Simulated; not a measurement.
# ZrS2: shifting one sublattice, part 2 of 2

This session takes ZrS2 and sets out to map the energy as every S atom is pushed off its site.

DFT LDA, scalar-relativistic, plane waves, PAW. The steps go on from the part before.

## Step 8: x = 0.025 Å

Contents of input.yaml:

```yaml
crystal:
  lattice:
    - [3.6299990406, 0.0, 0.0]
    - [-1.8149995203, 3.1436713848, 0.0]
    - [0.0, 0.0, 5.85]
  atoms:
    - { symbol: Zr, position: [0.0, 0.0, 0.0] }
    - { symbol: S, position: [0.3373095759, 0.6746191518, 0.2492] }
    - { symbol: S, position: [0.6706429092, 0.3412858185, 0.7508] }
basis:
  ecutwfc: 420
kpoints:
  mp_grid: { grid: [12, 12, 6] }
hamiltonian:
  xc: lda
scf:
  occupations: { method: cold, width: 0.1 }
output:
  forces: true
  stress: true
  eigenvalues: true
```

Launch:

```
$ dft run input.yaml --threads 1 --pin off --max-ram 2560MiB --backend cpu --events-out ev --progress --plain --runs-dir out
```

Standard output (excerpt; [...] marks lines left out):

```text
Warning: RAYON_NUM_THREADS=1 ignored (pool sized by the plan → 1); use --threads N
[...]
Pseudopotentials: kind: paw
Pseudopotential: Zr, paw, valence charge 12, recommended cutoff 420 eV (normal), Zr.paw
Pseudopotential: S, paw, valence charge 6, recommended cutoff 420 eV (normal), S.paw
Functional definition: SPW92
[...]
Crystal: 3 atoms, lattice volume = 66.757 Å³
Basis set: ecut = 420 eV, 1303 PW (Γ)
Bands: 16, of which v1, the nominal top of the filled ones, is band 12 counted from 1 (11 counted from 0)
Symmetry: 2 space group operations
Space group: Cm (ITA 8), of the structure as read, at distance tolerance 4.1e-5 Å
k-points: 242 of 864 (time reversal used)
[...]
SCF iter   1: F=—  HF=-5821.263841 eV  |F-HF|=—  |Δ(HF+E_count)|=         —  Δρ=6.77e-3  dr2=4.75e-2  ethr=1.77e-3  ⟨swp⟩=5.0  Hψ=21323  notcnv=0
[...]
Free energy (F): -5821.254698 eV
F+E_penalty+E_count: -5821.254699 eV  (lagrangian_ev)
[...]
E sigma→0 (E₀):  -5821.254698 eV
Fermi energy:    7.579573 eV
Step filling:    the computed levels leave a gap of 0.6799 eV = 6.8 smearing widths at the electron count; against every level under it full and every level over it empty, smearing changes F+E_penalty+E_count by -3.21e-9 meV and its σ→0 estimate by -1.79e-6 meV
[...]
--- Forces (eV/Å), atoms counted from 1 ---
  atom   1  Zr     0.00000000     0.07706759     0.00025826
  atom   2  S      0.00000000    -0.03546003    -0.21160281
  atom   3  S      0.00000000    -0.04160606     0.21134278
[...]
--- Stress (GPa, compression-positive) ---
       -2.568585       0.000000       0.000000
        0.000000      -2.553192       0.022594
        0.000000       0.022594      -2.583290
  P = ⅓ Tr σ = -2.5684 GPa (-25.684 kbar)
--- Band table (eV; the first three rows and the last of 242) ---
  k-point 0: bands = ["-41.6672", "-19.8001", "-19.6391", "-19.6390", "-5.6669", "-4.0941", "2.4908", "4.3104", "4.3109", "7.0525", "7.0529", "7.1512", "8.6088", "8.6099", "9.2935", "11.9756"]
[...]
```

Wall time 44 s (1 thread of AMD EPYC (Zen 3), shared host); peak memory 0.56 GiB.

## Step 9: x = 0.087 Å

Edit input.yaml of step 8 so:

```diff
@@ -7,4 +7,4 @@
     - { symbol: Zr, position: [0.0, 0.0, 0.0] }
-    - { symbol: S, position: [0.3373095759, 0.6746191518, 0.2492] }
-    - { symbol: S, position: [0.6706429092, 0.3412858185, 0.7508] }
+    - { symbol: S, position: [0.3472501823, 0.6945003647, 0.2492] }
+    - { symbol: S, position: [0.6805835157, 0.3611670314, 0.7508] }
 basis:
```

Launch:

```
$ dft run input.yaml --threads 1 --pin off --max-ram 2560MiB --backend cpu --events-out ev --progress --plain --runs-dir out
```

Standard output (excerpt; [...] marks lines left out):

```text
[...]
SCF converged after 6 iterations
Stability not checked: this state was not tested for a lower state beside it, because cold or Methfessel-Paxton smearing, or corrected tetrahedra, fill the levels in a way that the test cannot read (fill_not_monotonic; see scf.lower_state_search)
Free energy (F): -5821.243379 eV
F+E_penalty+E_count: -5821.243379 eV  (lagrangian_ev)
[...]
E sigma→0 (E₀):  -5821.243379 eV
Fermi energy:    7.595308 eV
Step filling:    the computed levels leave a gap of 0.7294 eV = 7.3 smearing widths at the electron count; against every level under it full and every level over it empty, smearing changes F+E_penalty+E_count by -2.27e-9 meV and its σ→0 estimate by -2.15e-7 meV
[...]
--- Forces (eV/Å), atoms counted from 1 ---
  atom   1  Zr     0.00000000     0.29347811     0.01098589
  atom   2  S      0.00000000    -0.10882821    -0.17178810
  atom   3  S      0.00000000    -0.18465147     0.16079536
[...]
--- Stress (GPa, compression-positive) ---
       -2.457404       0.000000       0.000000
        0.000000      -2.267916       0.277981
        0.000000       0.277981      -2.256756
  P = ⅓ Tr σ = -2.3274 GPa (-23.274 kbar)
--- Band table (eV; the first three rows and the last of 242) ---
  k-point 0: bands = ["-41.6500", "-19.7867", "-19.6260", "-19.6251", "-5.6667", "-4.0980", "2.4907", "4.3177", "4.3232", "6.9803", "6.9856", "7.1387", "8.6842", "8.6955", "9.3097", "11.9004"]
[...]
```

Run time: 42 s. Hardware: 1 thread of AMD EPYC (Zen 3), shared host; peak memory 0.56 GiB.

## Step 10: x = 0.062 Å

Edit input.yaml of step 9 so:

```diff
@@ -7,4 +7,4 @@
     - { symbol: Zr, position: [0.0, 0.0, 0.0] }
-    - { symbol: S, position: [0.3472501823, 0.6945003647, 0.2492] }
-    - { symbol: S, position: [0.6805835157, 0.3611670314, 0.7508] }
+    - { symbol: S, position: [0.3432739398, 0.6865478795, 0.2492] }
+    - { symbol: S, position: [0.6766072731, 0.3532145462, 0.7508] }
 basis:
```

Launch:

```
$ dft run input.yaml --threads 1 --pin off --max-ram 2560MiB --backend cpu --events-out ev --progress --plain --runs-dir out
```

Standard output (excerpt; [...] marks lines left out):

```text
Warning: RAYON_NUM_THREADS=1 ignored (pool sized by the plan → 1); use --threads N
[...]
[... 4 set-up lines as earlier in the session ...]
[...]
Crystal: 3 atoms, lattice volume = 66.757 Å³
Basis set: ecut = 420 eV, 1303 PW (Γ)
Bands: 16, of which v1, the nominal top of the filled ones, is band 12 counted from 1 (11 counted from 0)
[... 2 set-up lines as earlier in the session ...]
k-points: 242 of 864 (time reversal used)
[...]
SCF iter   1: F=—  HF=-5821.258614 eV  |F-HF|=—  |Δ(HF+E_count)|=         —  Δρ=6.76e-3  dr2=4.71e-2  ethr=1.77e-3  ⟨swp⟩=5.0  Hψ=21341  notcnv=0
[...]
Free energy (F): -5821.249535 eV
F+E_penalty+E_count: -5821.249535 eV  (lagrangian_ev)
[...]
E sigma→0 (E₀):  -5821.249535 eV
Fermi energy:    7.587590 eV
Step filling:    the computed levels leave a gap of 0.7033 eV = 7.0 smearing widths at the electron count; against every level under it full and every level over it empty, smearing changes F+E_penalty+E_count by -2.92e-9 meV and its σ→0 estimate by -6.39e-7 meV
[...]
--- Forces (eV/Å), atoms counted from 1 ---
  atom   1  Zr     0.00000000     0.20072154     0.00402435
  atom   2  S      0.00000000    -0.08108853    -0.19238069
  atom   3  S      0.00000000    -0.11963311     0.18835271
[...]
--- Stress (GPa, compression-positive) ---
       -2.516809       0.000000       0.000000
        0.000000      -2.420385       0.141506
        0.000000       0.141506      -2.430843
  P = ⅓ Tr σ = -2.4560 GPa (-24.560 kbar)
--- Band table (eV; the first three rows and the last of 242) ---
  k-point 0: bands = ["-41.6591", "-19.7938", "-19.6329", "-19.6325", "-5.6668", "-4.0959", "2.4907", "4.3138", "4.3166", "7.0180", "7.0207", "7.1451", "8.6448", "8.6512", "9.3010", "11.9383"]
[...]
```

It took 45 s on 1 thread of AMD EPYC (Zen 3), shared host; peak memory 0.56 GiB.

## Step 11: x = 0.037 Å

Edit input.yaml of step 10 so:

```diff
@@ -7,4 +7,4 @@
     - { symbol: Zr, position: [0.0, 0.0, 0.0] }
-    - { symbol: S, position: [0.3432739398, 0.6865478795, 0.2492] }
-    - { symbol: S, position: [0.6766072731, 0.3532145462, 0.7508] }
+    - { symbol: S, position: [0.3392976972, 0.6785953944, 0.2492] }
+    - { symbol: S, position: [0.6726310305, 0.3452620611, 0.7508] }
 basis:
```

Launch:

```
$ dft run input.yaml --threads 1 --pin off --max-ram 2560MiB --backend cpu --events-out ev --progress --plain --runs-dir out
```

Standard output (excerpt; [...] marks lines left out):

```text
[...]
SCF converged after 6 iterations
Stability not checked: this state was not tested for a lower state beside it, because cold or Methfessel-Paxton smearing, or corrected tetrahedra, fill the levels in a way that the test cannot read (fill_not_monotonic; see scf.lower_state_search)
Free energy (F): -5821.253488 eV
F+E_penalty+E_count: -5821.253489 eV  (lagrangian_ev)
[...]
E sigma→0 (E₀):  -5821.253488 eV
Fermi energy:    7.581591 eV
Step filling:    the computed levels leave a gap of 0.6855 eV = 6.9 smearing widths at the electron count; against every level under it full and every level over it empty, smearing changes F+E_penalty+E_count by -2.93e-9 meV and its σ→0 estimate by -1.39e-6 meV
[...]
--- Forces (eV/Å), atoms counted from 1 ---
  atom   1  Zr     0.00000000     0.11676620     0.00086969
  atom   2  S      0.00000000    -0.05146177    -0.20688337
  atom   3  S      0.00000000    -0.06530277     0.20600484
[...]
--- Stress (GPa, compression-positive) ---
       -2.556287       0.000000       0.000000
        0.000000      -2.521634       0.050865
        0.000000       0.050865      -2.546980
  P = ⅓ Tr σ = -2.5416 GPa (-25.416 kbar)
--- Band table (eV; the first three rows and the last of 242) ---
  k-point 0: bands = ["-41.6652", "-19.7986", "-19.6376", "-19.6374", "-5.6669", "-4.0945", "2.4907", "4.3112", "4.3122", "7.0441", "7.0451", "7.1497", "8.6175", "8.6200", "9.2953", "11.9663"]
[...]
```

It took 46 s on 1 thread of AMD EPYC (Zen 3), shared host; peak memory 0.56 GiB.

## Step 12: At x = 0.013 Å

Edit input.yaml of step 11 so:

```diff
@@ -7,4 +7,4 @@
     - { symbol: Zr, position: [0.0, 0.0, 0.0] }
-    - { symbol: S, position: [0.3392976972, 0.6785953944, 0.2492] }
-    - { symbol: S, position: [0.6726310305, 0.3452620611, 0.7508] }
+    - { symbol: S, position: [0.3353214546, 0.6706429092, 0.2492] }
+    - { symbol: S, position: [0.668654788, 0.3373095759, 0.7508] }
 basis:
```

Launch:

```
$ dft run input.yaml --threads 1 --pin off --max-ram 2560MiB --backend cpu --events-out ev --progress --plain --runs-dir out
```

Standard output (excerpt; [...] marks lines left out):

```text
Warning: RAYON_NUM_THREADS=1 ignored (pool sized by the plan → 1); use --threads N
[...]
[... 4 set-up lines as earlier in the session ...]
[...]
Crystal: 3 atoms, lattice volume = 66.757 Å³
Basis set: ecut = 420 eV, 1303 PW (Γ)
Bands: 16, of which v1, the nominal top of the filled ones, is band 12 counted from 1 (11 counted from 0)
[... 2 set-up lines as earlier in the session ...]
k-points: 242 of 864 (time reversal used)
[...]
SCF iter   1: F=—  HF=-5821.264568 eV  |F-HF|=—  |Δ(HF+E_count)|=         —  Δρ=6.77e-3  dr2=4.76e-2  ethr=1.77e-3  ⟨swp⟩=5.0  Hψ=21310  notcnv=0
[...]
Free energy (F): -5821.255418 eV
F+E_penalty+E_count: -5821.255419 eV  (lagrangian_ev)
[...]
E sigma→0 (E₀):  -5821.255418 eV
Fermi energy:    7.578331 eV
Step filling:    the computed levels leave a gap of 0.6765 eV = 6.8 smearing widths at the electron count; against every level under it full and every level over it empty, smearing changes F+E_penalty+E_count by -3.57e-9 meV and its σ→0 estimate by -2.09e-6 meV
[...]
--- Forces (eV/Å), atoms counted from 1 ---
  atom   1  Zr     0.00000000     0.03829914     0.00003127
  atom   2  S      0.00000000    -0.01838147    -0.21450880
  atom   3  S      0.00000000    -0.01991676     0.21447428
[...]
--- Stress (GPa, compression-positive) ---
       -2.575963       0.000000       0.000000
        0.000000      -2.572117       0.005646
        0.000000       0.005646      -2.605079
  P = ⅓ Tr σ = -2.5844 GPa (-25.844 kbar)
--- Band table (eV; the first three rows and the last of 242) ---
  k-point 0: bands = ["-41.6683", "-19.8011", "-19.6400", "-19.6400", "-5.6670", "-4.0938", "2.4908", "4.3099", "4.3100", "7.0575", "7.0576", "7.1522", "8.6035", "8.6038", "9.2925", "11.9813"]
[...]
```

Run time: 44 s. Hardware: 1 thread of AMD EPYC (Zen 3), shared host; peak memory 0.56 GiB.

## Step 13: Results of the scan

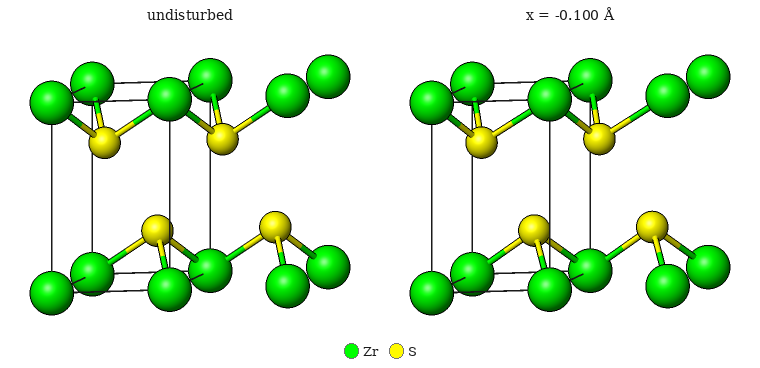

The undisturbed cell and the costliest point of the scan, at one scale, with neighbouring cells.

The scan, with free energies counted from the undisturbed cell:

```tsv
x (Å)	ΔE (meV/cell)	force on the moved atoms (eV/Å)	pressure (GPa)	gap on the mesh (eV)
-0.100	16.3	0.344	-2.2	0.75
-0.050	3.9	0.158	-2.5	0.69
0.000	0.0	0.000	-2.6	0.68
0.013	0.2	-0.038	-2.6	0.68
0.025	1.0	-0.077	-2.6	0.68
0.037	2.2	-0.117	-2.5	0.69
0.062	6.1	-0.201	-2.5	0.70
0.075	8.9	-0.246	-2.4	0.72
0.087	12.3	-0.293	-2.3	0.73
```

Not run, since symmetry makes them alike: 0.100 repeats -0.100, -0.075 repeats 0.075, 0.050 repeats -0.050, -0.025 repeats 0.025. Energy, pressure and gap are the same there.

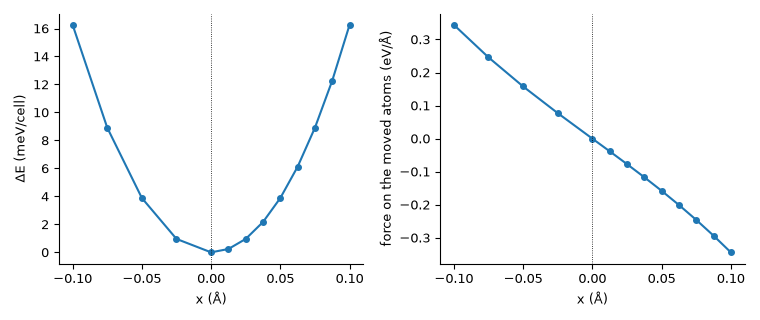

ΔE and force on the moved atoms along the scan; points alike by symmetry are filled in.

## Step 14: What came out

This closing draws on all 2 parts.

```
                                                        quantity                                      value
force constant along x, from the points at -0.050, 0 and 0.013 Å  3.08 eV/Å² for the 2 moved atoms together
```

Cutoff, mesh or smearing here differ from converged choices, so read the numbers with care. Near the site the force constant is 3.08 eV/Å² for the 2 atoms together, 1.54 on average. The undisturbed cell stays the lowest of the sampled points. The gap on the mesh stays between 0.68 and 0.75 eV. Where a structure here is layered, its layers are held mostly by dispersion, which this level lacks, so their spacing and the stiffness across them are unreliable there.
